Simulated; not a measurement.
## AlCu3: phonon calculation

AlCu3 (Fm-3m, 4 atoms in the cell), computed with DFT PBEsol, scalar-relativistic, plane waves, PAW, no spin polarisation.

The structure derives from a Materials Project entry. Some settings of this run were made unusual or wrong on purpose. Figures and captions count atoms from 1; the log counts them from 0 in places.

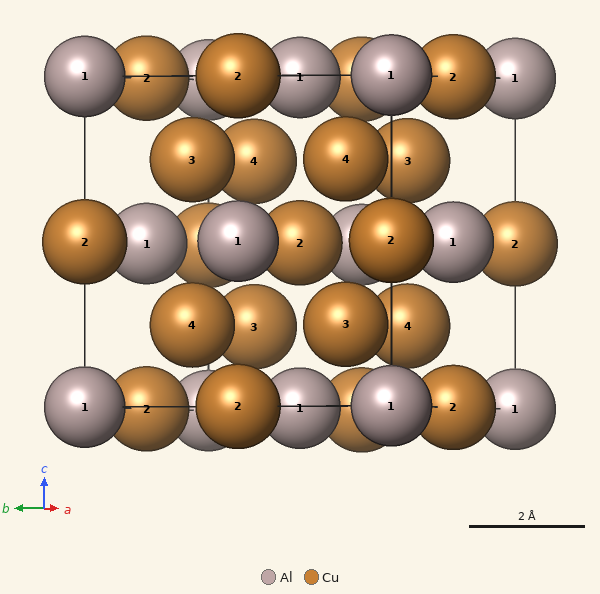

Fig. 1: The structure (spheres-only view of the cell 4 times as large as that of the calculation, set on its symmetry axes, seen at an oblique angle; atoms are numbered from 1 in the order of the input).

Input
```yaml
crystal:
  lattice:
    - [0.0, 2.8840620862, 2.8840620862]
    - [2.8840620862, 0.0, 2.8840620862]
    - [2.8840620862, 2.8840620862, 0.0]
  atoms:
    - { symbol: Al, position: [0.0, 0.0, 0.0] }
    - { symbol: Cu, position: [0.5, 0.5, 0.5] }
    - { symbol: Cu, position: [0.25, 0.25, 0.25] }
    - { symbol: Cu, position: [0.75, 0.75, 0.75] }
basis:
  ecutwfc: 100
kpoints:
  mp_grid: { grid: [12, 12, 12] }
hamiltonian:
  xc: pbesol
scf:
  occupations: { method: fermi_dirac, width: 0.15 }
  max_iter: 70
output:
  eigenvalues: true
phonons:
  method: dfpt
```

Machine: 1 thread of Intel Xeon (Granite Rapids), 176 GiB of memory available, shared host.

Launched with:
```bash
dft run input.yaml --threads 1 --pin off --max-ram 3072MiB --backend cpu --events-out ev --progress --plain --runs-dir out
```

Output
```
Warning: basis.ecutwfc = 100 eV is below the records' recommended 420 eV, and the density's cutoff is lower with it unless basis.ecutrho_ratio is high enough to keep the records' density cutoff: compare with a run at a higher cutoff
zone centre: on kpoints.mp_grid the ground state, and the responses unless they are solved on pairs of k-points, stand on 163 of the mesh's 1728 k-points, reduced under 8 symmetry operations, with k and −k counted as one. Each operation leaves every solved displacement unchanged or reverses it
Engine: dft, x86_64-unknown-linux-gnu
Pseudopotentials: kind: paw
Pseudopotential: Al, paw, valence charge 3, recommended cutoff 420 eV (normal), Al.paw
Pseudopotential: Cu, paw, valence charge 19, recommended cutoff 420 eV (normal), Cu.paw
Functional definition: PBEsol
  exchange = pbesol_x
  correlation = pbesol_c
Crystal: 4 atoms, lattice volume = 47.978 Å³
Basis set: ecut = 100 eV, 113 PW (Γ), exchange–correlation on 30×30×30 points (8 copies of the dense FFT grid, shifted against one another)
Bands: 36, of which v1, the nominal top of the filled ones, is band 30 counted from 1 (29 counted from 0)
Symmetry: 48 space group operations
k-points: 163 of 1728 (irreducible under 8 space group operations, time reversal used)
Non-local potential: Al, projectors of the file, l = 0: 2, l = 1: 2, l = 2: 1
Non-local potential: Cu, projectors of the file, l = 0: 3, l = 1: 2, l = 2: 3, l = 3: 1
PAW form: soft (Blöchl's): semilocal exchange-correlation on the pseudo side does not see the compensation charge
PAW frozen core: Al, regenerated for the run's functional, and the local potential with it (the file was generated under x = pbe(κ = 0.804, μ = 0.2195149727645171), c = pbe(β = 0.06672455060314922))
PAW frozen core: Cu, regenerated for the run's functional, and the local potential with it (the file was generated under x = pbe(κ = 0.804, μ = 0.2195149727645171), c = pbe(β = 0.06672455060314922))
PAW one-centre angular grid: Al, 110 points (default); XC on 64 Gauss nodes
PAW one-centre angular grid: Cu, 590 points (default); XC on 64 Gauss nodes
Initial density: superposition of atomic densities (neutral atoms: chi_scale 0, normalization atom), corrected by the library's trained network
Initial wavefunctions: pseudopotential atomic-orbital guess
Functional: x = pbesol(κ = 0.804, μ = 0.12345679012345678), c = pbesol(β = 0.046)
SCF iter   1: F=—  HF=-19503.385728 eV  |F-HF|=—  |Δ(HF+E_count)|=         —  Δρ=2.32e0  dr2=1.37e3  ethr=1.77e-3  ⟨swp⟩=1.0  Hψ=17768  notcnv=0
preconditioner: auto → LDOS  [metal: Δε(μ)=0.015 eV  Ē_g=7.666 eV  σ=0.150 eV  W_gap=0.02  n_scr=14 (ndim 8)  ℏωp=32.2 eV  f_vac=0.191  D(μ)=4.02/eV (n_scr^D=58)  β→1.0]
SCF iter   2: F=—  HF=-18709.461104 eV  |F-HF|=—  |Δ(HF+E_count)|=    7.94e2  Δρ=7.35e-1  dr2=1.41e2  ethr=1.77e-3  ⟨swp⟩=4.0  Hψ=27320  notcnv=0
SCF iter   3: F=—  HF=-18641.518011 eV  |F-HF|=—  |Δ(HF+E_count)|=    6.79e1  Δρ=1.78e-1  dr2=9.65e0  ethr=1.77e-3  ⟨swp⟩=3.6  Hψ=14132  notcnv=0  defer=2
SCF iter   4: F=—  HF=-18636.548218 eV  |F-HF|=—  |Δ(HF+E_count)|=    4.97e0  Δρ=2.21e-2  dr2=1.74e-1  ethr=1.77e-3  ⟨swp⟩=2.5  Hψ=11794  notcnv=0  defer=13
SCF iter   5: F=—  HF=-18636.454794 eV  |F-HF|=—  |Δ(HF+E_count)|=   9.34e-2  Δρ=2.84e-3  dr2=3.95e-3  ethr=2.90e-4  ⟨swp⟩=1.2  Hψ=7230  notcnv=0  defer=12
SCF iter   6: F=—  HF=-18636.452348 eV  |F-HF|=—  |Δ(HF+E_count)|=   2.45e-3  Δρ=7.79e-4  dr2=2.05e-4  ethr=6.59e-6  ⟨swp⟩=1.9  Hψ=6469  notcnv=0  defer=12
SCF iter   7: F=—  HF=-18636.452224 eV  |F-HF|=—  |Δ(HF+E_count)|=   1.24e-4  Δρ=5.34e-6  dr2=8.85e-9  ethr=3.41e-7  ⟨swp⟩=2.2  Hψ=7178  notcnv=0  defer=12
SCF iter   8: F=—  HF=-18636.452216 eV  |F-HF|=—  |Δ(HF+E_count)|=   8.31e-6  Δρ=4.58e-7  dr2=1.63e-10  ethr=1.47e-11  ⟨swp⟩=2.2  Hψ=9933  notcnv=0  defer=12
SCF iter   9: F=-18636.452216 eV  HF=-18636.452216 eV  |F-HF|=0.00e0  |Δ(HF+E_count)|=  6.55e-11  Δρ=4.99e-8  dr2=1.34e-12  ethr=1.00e-12  ⟨swp⟩=6.1  Hψ=22289  notcnv=0
SCF 1 converged in 9 iterations: F = -18636.452216 eV  dr2 = 1.34e-12
  greatest PAW one-centre occupation: 1.631 electrons in one spin orbital (limit 2), on the Cu atom at site 1 (counted from 0), in its partial waves of l = 1
DFPT response loops at Γ: preconditioner auto → Kerker (q_TF=auto, 2.832 Å⁻¹) (partly filled bands, converged f_vac=0.033); β = 1.00, the filter's whole step (`scf.mixing.beta` (0.50) is not read by the response loops under this deck's `scf.mixing.preconditioner`; to damp them name `kerker` or `kerker_dos`, under which they read `scf.mixing.beta`, and type it under 1.00, their step now; both keys bind the ground state too); Broyden in place of MSR1
SCF converged after 9 iterations
Free energy (F): -18636.452216 eV
Harris-Foulkes:  -18636.452216 eV  (|F-HF|=0.00e0)
Internal energy: -18636.380816 eV  (E = F + TS)
E sigma→0 (E₀):  -18636.416516 eV
Entropy (-TS):   -0.071400 eV (-17.850 meV/atom)
Fermi energy:    17.522247 eV
--- Per-component energies (eV) ---
  E_band       = -2698.542629
  E_kinetic    = 1775.181331
  E_local      = -10213.834022  (includes V_loc(G=0)·N_el)
  E_nonlocal   = 1156.139926
  E_hartree    = 3478.995409
  E_xc         = -476.097897
  E_vxc        = -597.714610  (∫ρ·V_xc dr)
  E_paw        = -5282.926173  (= ΣΔE_a)
  E_vpaw       = -1761.980360  (= ΣTr[D̂ρ^β])
  E_aug_tail   = -14.325600  (compensation charges beyond the density's cutoff)
  E_ewald      = -9060.151536
  E_core_change = 0.637746  (= ΣΔE_core)
  E_smearing   = -0.071400  (= −TS)
  E_closure    = -0.000000  (closes the sum)
  Σ components = -18636.452216   (vs F -18636.452216, Δ=0.00e0)
--- Band table (eV; the first three rows and the last of 163) ---
  k-point 0: bands = ["-161.0894", "-148.0409", "-130.6646", "-108.7937", "-108.7937", "-108.7937", "-91.6755", "-91.6755", "-91.6755", "-69.2485", "-69.2485", "-69.2485", "-31.2044", "-31.2044", "-26.5553", "-26.5553", "-26.5553", "-18.8007", "-18.8007", "-18.8007", "-4.0148", "-4.0148", "-2.0920", "-2.0920", "7.6553", "10.0735", "10.0735", "10.0735", "21.0548", "21.8652", "22.2972", "22.2972", "22.2972", "22.4274", "22.4274", "22.4274"]
  k-point 1: bands = ["-161.0030", "-148.0179", "-130.7067", "-108.7208", "-108.7208", "-108.6379", "-91.6207", "-91.6207", "-91.5454", "-69.2430", "-69.2430", "-69.1542", "-31.1249", "-31.1249", "-26.5049", "-26.5049", "-26.4326", "-18.7411", "-18.7411", "-18.6609", "-3.9394", "-3.9394", "-2.0257", "-2.0257", "7.7446", "10.0976", "10.0976", "10.1102", "19.9867", "21.0349", "21.7331", "21.7331", "22.4587", "23.1561", "23.1561", "24.2518"]
  k-point 2: bands = ["-160.8834", "-147.9470", "-134.9384", "-108.9707", "-108.5450", "-108.5450", "-91.4584", "-91.4584", "-91.2207", "-89.4721", "-70.9516", "-70.9516", "-31.2455", "-31.2455", "-26.3695", "-26.3695", "-26.3692", "-18.5933", "-18.5933", "-18.5249", "-8.2493", "-7.9418", "-7.9418", "-1.8274", "-1.8274", "8.0612", "9.3414", "9.3414", "18.0833", "20.5312", "21.2686", "21.2686", "22.6765", "23.2694", "23.2694", "24.1700"]
  k-point 162: bands = ["-144.4026", "-144.4026", "-143.4524", "-97.7613", "-96.1007", "-96.1007", "-89.5371", "-89.4817", "-84.0540", "-81.4688", "-81.4688", "-76.5942", "-21.1585", "-21.1585", "-20.9675", "-15.8422", "-15.7734", "-14.6421", "-14.6421", "-10.4920", "-8.3819", "-6.8555", "-5.3944", "-5.3944", "-0.5184", "-0.5184", "4.0037", "13.5137", "13.5137", "13.7208", "14.6797", "22.8794", "22.8794", "22.9995", "23.9285", "31.9956"]
--- Phonons (Γ-DFPT): 3 representative perturbations + reference, on 163 of 1728 k-points (Σ response iterations 17) ---
  k mesh reduced under 8 symmetry operations, with k and −k counted as one. Each operation leaves every solved displacement unchanged or reverses it
  ASR residual: 2.085e-1 → 0.000e0 eV/Å²; symmetrization residual: 2.864e-5 eV/Å²
  ASR residual per site (eV/Å²): 4.48e-3 2.08e-1 1.25e-1 1.25e-1
  Γ frequencies (cm⁻¹): -499.67 -499.67 -499.67 0.00 0.00 0.00 271.33 271.33 271.33 420.56 420.56 420.56
  non-analytic LO–TO correction: not included (Born effective charges unavailable; polar crystals: no LO–TO splitting at Γ)
```

What the run reported

- outcome: converged
- space group (tolerance 0.01 Å): Fm-3m (225)
- electrons treated: 60
- free energy: −18636.4522 eV
- Fermi energy: 17.522 eV
- gap on the k-point mesh: none (metallic)
- wall time: 20 s
- peak memory: 0.43 GiB

Diagnosis

Some settings of this run were drawn to be unusual or wrong. It converged; results that depend on the unusual settings are not reference values. Results for this metal are sensitive to the k-point mesh. The program warns: the cutoff is below the recommended one.
